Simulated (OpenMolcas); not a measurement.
# CH3Cl (chloromethane) at HF/6-31G(d,p) (spherical functions)

Aim: the vertical electron affinity of CH3Cl (chloromethane) at HF/6-31G** (spherical functions), from 2 runs. 

Program for the calculation: OpenMolcas 26.06.

**Measured values to compare with.**

From NIST CCCBDB, for the gas: dipole moment 1.87 D.

How close the calculation comes is told below.

### 1 The molecule

The species is CH3Cl (5 atoms), meant as a singlet with charge 0. SMILES: `CCl`. The coordinates come from a PBE0-D4/def2-TZVP relaxation.

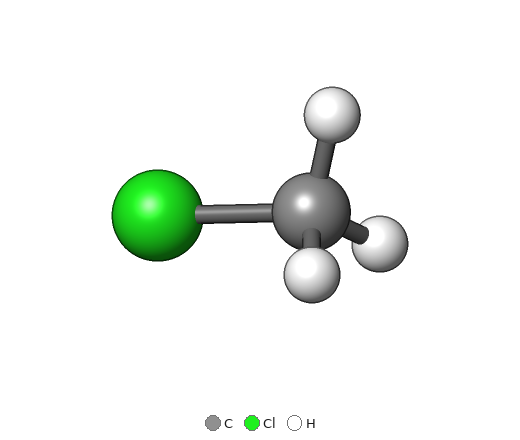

The structure, seen from a chosen angle (carbon grey, chlorine green, hydrogen white).

### 2 Energy and forces at HF/6-31G(d,p) (spherical functions)

geom.xyz

```xyz
5

C     -0.120900     0.010000     0.051300
Cl     1.469400    -0.290800    -0.672500
H     -0.284800    -0.715400     0.844700
H     -0.880000    -0.097100    -0.720100
H     -0.133800     1.019700     0.455100
```

job.input

```
>>> EXPORT MOLCAS_PRINT=2
&GATEWAY
BASLIB
$CurrDir
COORD
geom.xyz
BASIS
6-31Gss
GROUP
NoSym
&SEWARD
&SCF
PRORBITALS
1 1
&ALASKA
```

The basis set 6-31G** is read from a file made from the Basis Set Exchange's data (not shown).

Command:

```
export MOLCAS_MEM=1860
pymolcas job.input > job.log
```

The log of the run, cut to the lines that bear on the results:

```text
--- Start Module: gateway ---
[...]
--- Stop Module: gateway /rc=_RC_ALL_IS_WELL_ ---
[...]
      Basis functions           47
[...]
--- Start Module: scf ---
[...]
       Convergence after  10 Iterations
[...]
::    Total SCF energy                               -499.0959508739
[...]
      Total spin, S                                     0.0000000000
[...]
      Total electronic charge=   26.000000
      Total            charge=   -0.000000
[...]
      Dipole Moment (debye):
      Origin of the operator (angstrom)=    0.9726   -0.1968   -0.4464
                   X= -1.9740E+00               Y=  3.7340E-01               Z=  8.9841E-01           Total=  2.2007E+00
      Quadrupole Moment (debye*angstrom):
[...]
--- Stop Module: scf /rc=_RC_ALL_IS_WELL_ ---
--- Start Module: alaska ---
[...]
 *              Molecular gradients               *
 **************************************************
  Irreducible representation: a
 ------------------------------------------------------------------------------------------
                              X                       Y                       Z
 ------------------------------------------------------------------------------------------
  C1                9.44221233736986E-03   -1.83440343998686E-03   -4.23904314072310E-03
  CL2              -4.10758234182751E-03    7.83874916853389E-04    1.86814509762989E-03
  H3               -8.88850341053682E-04   -4.31838460507539E-03    4.66600207135981E-03
  H4               -4.45958796325430E-03   -6.52332133542821E-04   -4.66067683137572E-03
  H5                1.38083087657392E-05    6.02124526176384E-03    2.36557280310956E-03
 ------------------------------------------------------------------------------------------
--- Stop Module: alaska /rc=_RC_ALL_IS_WELL_ ---
[...]
```

It took 2.5 s on 1 thread of Arm Neoverse V1, shared host; peak memory 0.38 GiB.

### 3 The doublet anion, same level

geom.xyz is that of step 2.

job.inp

```
&GATEWAY
BasLib
$CurrDir
Coord
geom.xyz
Basis
6-31Gss
Group
NoSym
&SEWARD
&SCF
UHF
Charge
-1
Spin
2
PrOrbitals
1 1
&ALASKA
```

The basis set 6-31G** is read from a file made from the Basis Set Exchange's data (not shown).

Command:

```
export MOLCAS_MEM=1860
pymolcas job.inp > job.log
```

The log of the run, cut to the lines that bear on the results:

```text
--- Start Module: gateway ---
[...]
--- Stop Module: gateway /rc=_RC_ALL_IS_WELL_ ---
[...]
      Basis functions           47
[...]
--- Start Module: scf ---
[...]
       Convergence after  15 Iterations
[...]
::    Total SCF energy                               -498.9295294264
[...]
      Total spin, S                                     0.5044367721
[...]
      Total electronic charge=   27.000000
      Total            charge=   -1.000000
[...]
      Dipole Moment (debye):
      Origin of the operator (angstrom)=    0.9726   -0.1968   -0.4464
                   X= -6.5414E-01               Y=  1.2371E-01               Z=  2.9787E-01           Total=  7.2934E-01
      Center of Charge (angstrom)
[...]
--- Stop Module: scf /rc=_RC_ALL_IS_WELL_ ---
[...]
--- Start Module: alaska ---
[...]
 *              Molecular gradients               *
 **************************************************
  Irreducible representation: a
 ------------------------------------------------------------------------------------------
                              X                       Y                       Z
 ------------------------------------------------------------------------------------------
  C1                1.52546263644031E-01   -2.88968207826917E-02   -6.93727827962727E-02
  CL2              -1.77876810060588E-01    3.36486378202904E-02    8.09553442787800E-02
  H3                8.20569615909494E-03   -2.69235786545474E-04   -4.95614664050015E-03
  H4                9.17450544432796E-03   -1.31922102103288E-03   -2.34478560898710E-03
  H5                7.95034481311960E-03   -3.16336023001451E-03   -4.28162923301412E-03
 ------------------------------------------------------------------------------------------
--- Stop Module: alaska /rc=_RC_ALL_IS_WELL_ ---
[...]
```

Run time: 2.8 s. Hardware: 1 thread of Arm Neoverse V1, shared host; peak memory 0.38 GiB.

### 4 What came out

Level: HF/6-31G** (spherical functions).

| quantity | value |
| --- | --- |
| singlet CH3Cl: total energy | -499.09595 Eh |
| singlet CH3Cl: dipole moment | 2.20 D |
| singlet CH3Cl: HOMO energy | -11.81 eV |
| singlet CH3Cl: LUMO energy | 5.36 eV |
| singlet CH3Cl: HOMO–LUMO gap | 17.17 eV |
| singlet CH3Cl: largest force on an atom | 0.541 eV/Å |
| doublet anion: total energy | -498.92953 Eh |
| doublet anion: HOMO energy (highest over α and β) | 3.52 eV |
| doublet anion: LUMO energy (lowest over α and β) | 12.41 eV |
| doublet anion: ⟨S²⟩ | 0.759 |
| doublet anion: largest force on an atom | 10.197 eV/Å |
| vertical electron affinity (to the doublet anion) | -4.529 eV |

In words: The anion lies 4.53 eV (437 kJ/mol) above the neutral: the electron isn't bound at this level, and such a value depends on the basis. Without diffuse functions anions come out too high. Hartree–Fock misses the correlation that binds many anions. The largest force (singlet CH3Cl) is 0.54 eV/Å: the shape isn't a stationary point for this species at this level. Mulliken charges (singlet CH3Cl) run from -0.40 on C1 to +0.17 on H3. At HF/6-31G**: Experiment gives 1.87 D for the dipole moment (NIST CCCBDB), so the computed value is 0.33 D (18 %) too high. The HOMO (doublet anion) lies at positive energy, 3.52 eV: the electron is unbound at this level or held by a compact basis; values depend on the basis.
